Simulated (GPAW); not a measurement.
# S on a P site in ZrCu2P2: the S K absorption edge, part 3 of 3

Aim: near-edge spectra at the defect, next to it and farther off in S on a P site in ZrCu2P2.

GPAW 26.7.0; X-ray absorption from dipole matrix elements to empty bands, plane-wave PAW PBE.

So far. Step 5 (Spectrum with XCH, S atom 10): Main maxima below 24 eV (height): 1.1 eV (1.19), 4.6 eV (1.91), 6.1 eV (1.66) and 15.0 eV (0.84). A K edge sees empty p states; the first features are S p mixed into the empty d states of the Zr neighbours, and the broad ones above probably into the cations' higher empty bands. Step 5 (Spectrum with XCH, S atom 10): The total-energy difference is 2467.11 eV. The functional leaves an error of a few eV in such absolute values.

## (7) Spectrum with XCH, Cu atom 9

The holes are 6.6 Å apart. The excited electron is kept in the cell, where it fills the lowest empty states and screens the hole. After the field has converged, empty bands are computed with the density fixed and the dipole matrix elements are summed.

The absorber has 2 P at 2.28 Å, 1 S at 2.37 Å and 1 P at 2.37 Å (distorted tetrahedral; 2.4 Å from the defect atom).

Contents of xas.py:

```python
import numpy as np
from ase import Atoms
from ase.parallel import parprint, paropen
from gpaw import GPAW, PW, FermiDirac, Mixer, MixerDif, setup_paths
from gpaw.test import gen
setup_paths.insert(0, '.')
gen('Cu', name='fch1s', xcname='PBE', corehole=(1, 0, 1), write_xml=True)
from gpaw.mpi import world
world.barrier()

atoms = Atoms('Zr3Cu6SP5',
    cell=[[5.69573091, 3.28843177, 0],
     [0, -6.57686354, 0],
     [1.89857697, 3.28843177, -6.15259226]],
    scaled_positions=[[0.9979289, 0.0114165, 0.0039406],
     [0.3428796, 0.6687373, 0.0039404],
     [0.6552476, 0.3237849, 0.0039422],
     [0.2165394, 0.4501254, 0.3503738],
     [0.546311, 0.1203546, 0.3610586],
     [0.8809613, 0.7857001, 0.357102],
     [0.4635729, 0.8870399, 0.6357444],
     [0.7796294, 0.5456045, 0.6357449],
     [0.1210655, 0.2030987, 0.635745],
     [0.0812438, 0.5854273, 0.7562759],
     [0.4160157, 0.2506534, 0.7519594],
     [0.7491073, 0.9175634, 0.7526871],
     [0.5845614, 0.7502818, 0.2504709],
     [0.9163827, 0.4180853, 0.2504709],
     [0.2485783, 0.0821019, 0.250471]],
    magmoms=[0.0, 0.0, 0.0, 0.0, 0.0, 0.0, 0.0, 0.0, 0.0, 0.5, 0.0, 0.0, 0.0, 0.0, 0.0],
    pbc=True)
atoms.calc = calc = GPAW(legacy_gpaw=True, mode=PW(400, force_complex_dtype=True), xc='PBE', setups={8: 'fch1s'},
    kpts={'size': (3, 3, 3), 'gamma': True}, occupations=FermiDirac(0.1),
    charge=-1, mixer=MixerDif(0.05, 8, 50), maxiter=150,
    convergence={'density': 0.0001, 'eigenstates': 1e-6}, txt='scf.txt')
energy = atoms.get_potential_energy() + calc.get_reference_energy()
ef = calc.get_fermi_level()
out = dict(energy=energy, fermi=ef, forces=atoms.get_forces().tolist(), magmoms=atoms.get_magnetic_moments().tolist())
parprint(f'all-electron energy {energy:.4f} eV, Fermi level {ef:.4f} eV')
ev = np.array([[calc.get_eigenvalues(k, s) for k in range(len(calc.get_ibz_k_points()))] for s in range(calc.get_number_of_spins())])
out['homo'], out['lumo'], out['counts'] = ev[ev < ef].max(), ev[ev > ef].min(), sorted(set((ev < ef).sum((0, 2)).tolist()))
out['filled'] = (ev[:, 0] < ef).sum(1).tolist()

from ase.units import Ha
from gpaw.xas import dipole_matrix_elements
nb = int(calc.get_number_of_electrons() / 2) + 124
top, nb = nb, nb + 8 + nb // 12
nscf = calc.fixed_density(kpts={'size': (4, 4, 4), 'gamma': True}, nbands=nb,
    convergence={'bands': top, 'eigenstates': 5e-3}, maxiter=60, txt='nscf.txt')
cell = atoms.cell.array
ops = [cell.T @ U.T @ np.linalg.inv(cell.T) for U in nscf.wfs.kd.symmetry.op_scc]
E = np.arange(-6, 28, 0.1)
fwhm = np.interp(E, [4, 25], [1.55, 3.5])
Y, X, zero, highest = 0, 0, 1e9, 1e9
for spin in range(nscf.get_number_of_spins()):
    wfs = nscf.wfs
    mine = wfs.bd.get_slice()  # this rank's bands
    A = dipole_matrix_elements(wfs.setups[8])
    eps = np.zeros((wfs.kd.nibzkpts, nb))
    d = np.zeros((3, A.shape[1], wfs.kd.nibzkpts, nb), complex)
    for kpt in wfs.kpt_u:
        if kpt.s == spin and 8 in kpt.P_ani:
            eps[kpt.k, mine] = kpt.eps_n * Ha
            d[:, :, kpt.k, mine] = (kpt.weight * wfs.nspins / 2) ** 0.5 * np.inner(A, kpt.P_ani[8])
    world.sum(eps)
    world.sum(d)
    T = np.einsum('amkn,bmkn->abkn', d, d.conj()).real
    T = sum(np.einsum('ai,ijkn,bj->abkn', R, T, R) for R in ops) / len(ops)
    empty = eps > ef
    zero, highest = min(zero, eps[empty].min()), min(highest, eps[:, top - 1].min())
    lines = [(eps, T, empty)] if spin == 0 else lines + [(eps, T, empty)]
for eps, T, empty in lines:
    f = np.einsum('aakn->akn', T).reshape(3, -1)
    x = eps.ravel() - zero
    w = np.interp(x, E, fwhm) / 2.35482
    g = np.exp(-0.5 * ((E[:, None] - x) / w) ** 2) / (w * (2 * np.pi) ** 0.5)
    Y = Y + (f * empty.ravel()) @ g.T
    X = X + (f * ~empty.ravel()) @ g.T
out.update(E=E.round(2).tolist(), xas=Y.tolist(), xes=X.tolist(), zero=zero, valid=highest - zero, nk=len(eps), nb=nb)
for i in range(0, len(E), 10):
    parprint(f'{E[i]:7.2f}', *(f'{v:10.3e}' for v in Y[:, i]))
import json
with paropen('out.json', 'w') as f:
    json.dump(out, f)
```

Launch:

```sh
> OMP_NUM_THREADS=1 mpirun -n 4 gpaw python xas.py
```

Numbers of over 12 decimals in the logs are rounded to 6 here.

The log of the run:

```text
Input parameters:
  charge: -1
  convergence: {density: 0.0001,
                eigenstates: 1e-06}
  kpts: {gamma: True,
         size: (3, 3, 3)}
  maxiter: 150
  mixer: {backend: pulay,
          beta: 0.05,
          method: difference,
          nmaxold: 8,
          weight: 50}
  mode: {ecut: 400.0,
         force_complex_dtype: True,
         name: pw}
  occupations: {fixmagmom: False,
[...]
4s:      -0.505388    -0.505531
4p:      -0.286135    -0.286235
3d:      -0.734416    -0.734846
*f:                   -0.019789
-------------------------------
all-electron energy -612285.1929 eV, Fermi level 9.7065 eV
  -6.00  2.348e-27  3.579e-27  8.057e-27
  -5.00  8.841e-22  1.331e-21  2.960e-21
  -4.00  3.382e-17  5.059e-17  1.106e-16
  -3.00  1.333e-13  1.994e-13  4.255e-13
[...]
26.00  3.546e-07  3.317e-07  3.729e-07
  27.00  3.719e-07  3.510e-07  3.536e-07
[key lines of the parts left out:]
Converged after 19 iterations.
Dipole moment: (-1.961992, 0.574089, 2.590508) |e|*Ang
Free energy:   -120.928804
Fermi level: 9.70647
```

Wall time 3.3 min (4 MPI ranks of AMD EPYC 9R14 (Zen 4), shared host); peak memory 0.94 GiB; 13 min of CPU time.

The Cu K spectrum, Cu atom 9, excited-electron core hole (neutral cell) (energy from the lowest empty level; intensity scaled to a mean of 1 over the first 20 eV):

```tsv
E (eV)	isotropic	ε ∥ x	ε ∥ y	ε ∥ z
-2.0	0.00	0.00	0.00	0.00
-0.5	0.05	0.03	0.05	0.08
1.0	0.34	0.35	0.40	0.27
2.5	0.62	0.66	0.79	0.40
4.0	0.89	0.96	1.05	0.67
5.5	1.14	1.03	1.14	1.25
7.0	1.25	0.94	1.09	1.72
8.5	1.03	0.82	1.12	1.17
10.0	0.99	0.99	1.12	0.85
11.5	1.04	1.15	1.09	0.88
13.0	1.15	1.24	1.19	1.03
14.5	1.25	1.26	1.23	1.27
16.0	1.15	1.13	1.13	1.18
17.5	1.09	1.05	1.09	1.13
19.0	1.13	1.10	1.14	1.15
20.5	1.17	1.17	1.20	1.13
22.0	1.22	1.23	1.20	1.23
23.5	1.23	1.22	1.14	1.33
25.0	1.14	1.13	1.05	1.25
```

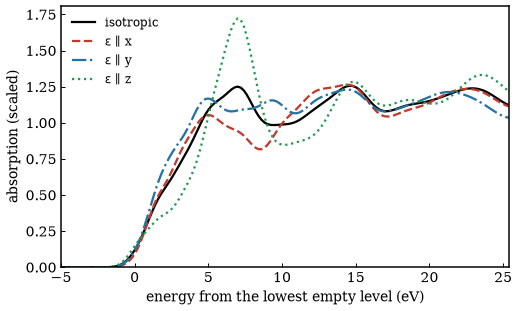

The Cu K edge, Cu atom 9, excited-electron core hole (neutral cell): main maxima at 7.0, 14.6 and 23.0 eV.

Main maxima below 24 eV (height): 7.0 eV (1.25), 14.6 eV (1.26) and 23.0 eV (1.24). A K edge sees empty p states on the absorber.

The total-energy difference is 8980.54 eV. The tabulated edge of the element is 8979 eV. The functional leaves an error of a few eV in such absolute values.

## (8) Spectrum with XCH, Cu atom 6

The holes are 6.6 Å apart. The excited electron is kept in the cell, where it fills the lowest empty states and screens the hole. After the field has converged, empty bands are computed with the density fixed and the dipole matrix elements are summed.

The absorber has 3 P at 2.28 Å, 1 P at 2.43 Å and 3 Cu at 2.76 Å (7-fold; 3.7 Å from the defect atom).

Edit xas.py of step 7 so:

```diff
@@ -31,3 +31,3 @@
     pbc=True)
-atoms.calc = calc = GPAW(legacy_gpaw=True, mode=PW(400, force_complex_dtype=True), xc='PBE', setups={8: 'fch1s'},
+atoms.calc = calc = GPAW(legacy_gpaw=True, mode=PW(400, force_complex_dtype=True), xc='PBE', setups={5: 'fch1s'},
     kpts={'size': (3, 3, 3), 'gamma': True}, occupations=FermiDirac(0.1),
@@ -57,3 +57,3 @@
     mine = wfs.bd.get_slice()  # this rank's bands
-    A = dipole_matrix_elements(wfs.setups[8])
+    A = dipole_matrix_elements(wfs.setups[5])
     eps = np.zeros((wfs.kd.nibzkpts, nb))
@@ -61,5 +61,5 @@
     for kpt in wfs.kpt_u:
-        if kpt.s == spin and 8 in kpt.P_ani:
+        if kpt.s == spin and 5 in kpt.P_ani:
             eps[kpt.k, mine] = kpt.eps_n * Ha
-            d[:, :, kpt.k, mine] = (kpt.weight * wfs.nspins / 2) ** 0.5 * np.inner(A, kpt.P_ani[8])
+            d[:, :, kpt.k, mine] = (kpt.weight * wfs.nspins / 2) ** 0.5 * np.inner(A, kpt.P_ani[5])
     world.sum(eps)
```

The log of the run:

```text
Input parameters:
  charge: -1
  convergence: {density: 0.0001,
                eigenstates: 1e-06}
  kpts: {gamma: True,
         size: (3, 3, 3)}
  maxiter: 150
  mixer: {backend: pulay,
          beta: 0.05,
          method: difference,
          nmaxold: 8,
          weight: 50}
  mode: {ecut: 400.0,
         force_complex_dtype: True,
         name: pw}
  occupations: {fixmagmom: False,
[...]
4s:      -0.505388    -0.505531
4p:      -0.286135    -0.286235
3d:      -0.734416    -0.734846
*f:                   -0.019789
-------------------------------
all-electron energy -612285.1710 eV, Fermi level 9.6995 eV
  -6.00  2.860e-27  2.859e-27  1.338e-26
  -5.00  1.015e-21  1.015e-21  4.591e-21
  -4.00  3.661e-17  3.661e-17  1.600e-16
  -3.00  1.362e-13  1.362e-13  5.737e-13
[...]
26.00  3.474e-07  3.474e-07  3.697e-07
  27.00  3.671e-07  3.673e-07  3.488e-07
[key lines of the parts left out:]
Converged after 20 iterations.
Dipole moment: (-1.324449, 0.259061, 2.807614) |e|*Ang
Free energy:   -120.911029
Fermi level: 9.69948
```

Elapsed: 3.3 min, on 4 MPI ranks; peak memory 0.94 GiB; 13 min of CPU time.

The Cu K spectrum, Cu atom 6, excited-electron core hole (neutral cell) (energy from the lowest empty level; intensity scaled to a mean of 1 over the first 20 eV):

```tsv
E (eV)	isotropic	ε ∥ x	ε ∥ z
-2.0	0.00	0.00	0.00
-0.5	0.05	0.03	0.09
1.0	0.30	0.31	0.26
2.5	0.57	0.66	0.39
4.0	0.88	0.93	0.77
5.5	1.15	1.03	1.39
7.0	1.24	1.01	1.70
8.5	0.99	0.94	1.09
10.0	0.99	1.05	0.87
11.5	1.05	1.08	1.00
13.0	1.16	1.17	1.12
14.5	1.27	1.26	1.30
16.0	1.20	1.20	1.21
17.5	1.13	1.12	1.15
19.0	1.15	1.12	1.20
20.5	1.17	1.18	1.16
22.0	1.25	1.25	1.24
23.5	1.27	1.23	1.35
25.0	1.18	1.13	1.27
```

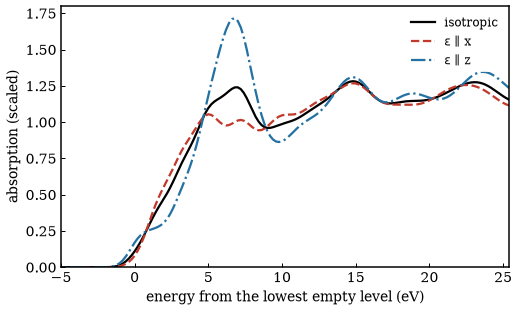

The Cu K edge, Cu atom 6, excited-electron core hole (neutral cell): main maxima at 7.0, 14.8 and 23.0 eV.

Main maxima below 24 eV (height): 7.0 eV (1.24), 14.8 eV (1.28) and 23.0 eV (1.28). 

The total-energy difference is 8980.56 eV.

## (9) Site by site

```tsv
atom	surroundings	onset shift (eV)	energy of the highest intensity below 16 eV
9	2 P at 2.28 Å, 1 S at 2.37 Å and 1 P at 2.37 Å (distorted tetrahedral; 2.4 Å from the defect atom)	+0.00	14.6
6	3 P at 2.28 Å, 1 P at 2.43 Å and 3 Cu at 2.76 Å (7-fold; 3.7 Å from the defect atom)	+0.02	14.8
```

On one energy scale, from the first site's zero:

```tsv
E (eV)	atom 9	atom 6
-2.0	0.00	0.00
-1.0	0.02	0.01
0.0	0.12	0.11
1.0	0.34	0.29
2.0	0.54	0.47
3.0	0.70	0.67
4.0	0.89	0.88
5.0	1.09	1.09
6.0	1.18	1.18
7.0	1.25	1.24
8.0	1.12	1.08
9.0	0.99	0.96
10.0	0.99	0.99
11.0	1.01	1.02
12.0	1.08	1.09
13.0	1.15	1.15
14.0	1.23	1.24
15.0	1.25	1.28
16.0	1.15	1.20
17.0	1.08	1.13
18.0	1.11	1.14
19.0	1.13	1.15
20.0	1.15	1.16
21.0	1.19	1.19
22.0	1.22	1.25
23.0	1.24	1.28
24.0	1.21	1.25
25.0	1.14	1.18
```

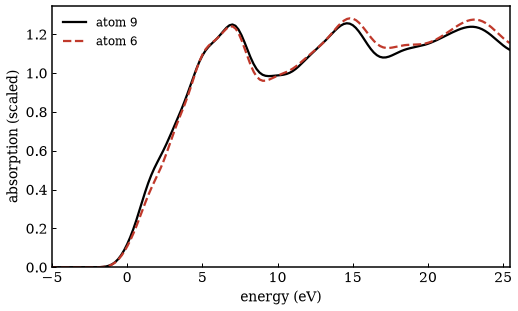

The sites' spectra.

## (10) What came out

```json
{
 "absorber and edge": "S K, atom 10 of the ground-state input (counted from 1)",
 "surroundings": "3 Cu at 2.37 Å, 1 Cu at 2.50 Å and 3 Zr at 2.73 Å (7-fold; the defect atom itself)",
 "highest intensity below 16 eV": "4.6 eV above the zero, height 1.91",
 "photon energy of the zero (spin-polarised hole, raw)": "2467.1 eV (uncertain by a few eV)"
}
```

The S K edge of atom 10, with 3 Cu at 2.37 Å, 1 Cu at 2.50 Å and 3 Zr at 2.73 Å (7-fold; the defect atom itself), has its highest intensity of the first 16 eV at 4.6 eV above the zero, near 2472 eV in photon energy (uncertain by a few eV), 1.9 times the mean level of the first 20 eV (Gaussian full width 0.9 eV up to 4 eV, rising linearly to 3.5 eV at 25 eV). The Cu K spectra of the 2 sites differ in shape by up to 3 % r.m.s. after the best shift, and their zeros spread over 0.02 eV. At the S K edge of atom 10 polarisation matters most near 6.0 eV, where the curves differ by 0.8 on this scale. The hole lies in one spin channel, while the script sums the empty states of both and takes the lower zero; where the two channels are split, this blurs and shifts the curve. The cell shows no gap over 0.35 eV; the host's own band filling, the defect's levels or the functional may be the cause. The starting moments shrank to 0.00 μB or less, so this is hardly a magnetic state. In so small a cell the defects form an ordered array, and no site is far from one. The mesh is coarse (0.29 Å⁻¹ between points), so small maxima may be mesh ripples. Lifetime broadening is put in by hand, and intensities beyond about 20 eV depend on it and on the partial waves; weight that the partial waves miss at high energy is lost.

[Banner, clock and machine lines of the logs are left out without a mark of their own.]

[Logs are printed without paths, hosts, clocks, repeated set-up lines and the standing remarks that a program may print on its own settings, such as how far it seeks lower states.]

[Hosts, paths, dates, database ids (printed as entryN), source tags and the programs' standing remarks are cut or masked in the printed files.]

[Lists of maxima count a maximum above −3 eV only where it reaches 4 % of the highest in the window and stands out from its surroundings by 2 % of it (1.5 % where it reaches 55 %); shoulders and weaker maxima are passed over, and of the rest the first, up to two pre-edge ones and the few strongest are named.]
